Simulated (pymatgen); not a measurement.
# Powder pattern of SrMn₂As₂

SrMn₂As₂ is trigonal, space group P3̄m1 (No. 164). What is shown is a simulation from the crystal structure: Cu Kα radiation (1.5418 Å), from 5° to 75°, kinematic theory, the atoms at rest. Lines under 2 % of the strongest are left out.

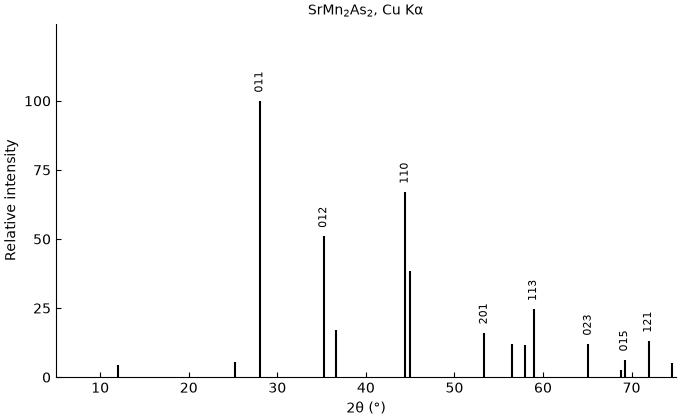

**Which spacing of lattice planes gives the strongest line?** d = λ / (2 sin θ) = 1.5418 / (2 × sin 14.020°) = 3.182 Å; the planes are (011).

**Where would the line at 45.03° stand with Cr Kα radiation (2.291 Å)?** The spacing stays at 2.013 Å, so sin θ = 2.291 / (2 × 2.013) = 0.5691 and 2θ = 69.4°.

**(110) stands at 44.45° and (003) at 36.67°. What are a and c of this trigonal cell?** (110) gives a = d√(4(h² + hk + k²)/3) = 2.038 × 2.000 = 4.08 Å; (003) gives c = 3d = 3 × 2.450 = 7.35 Å.

Measured cost: 1.2 s on 1 thread of Arm Neoverse V2, shared host (pymatgen, X-ray powder pattern, SrMn2As2).
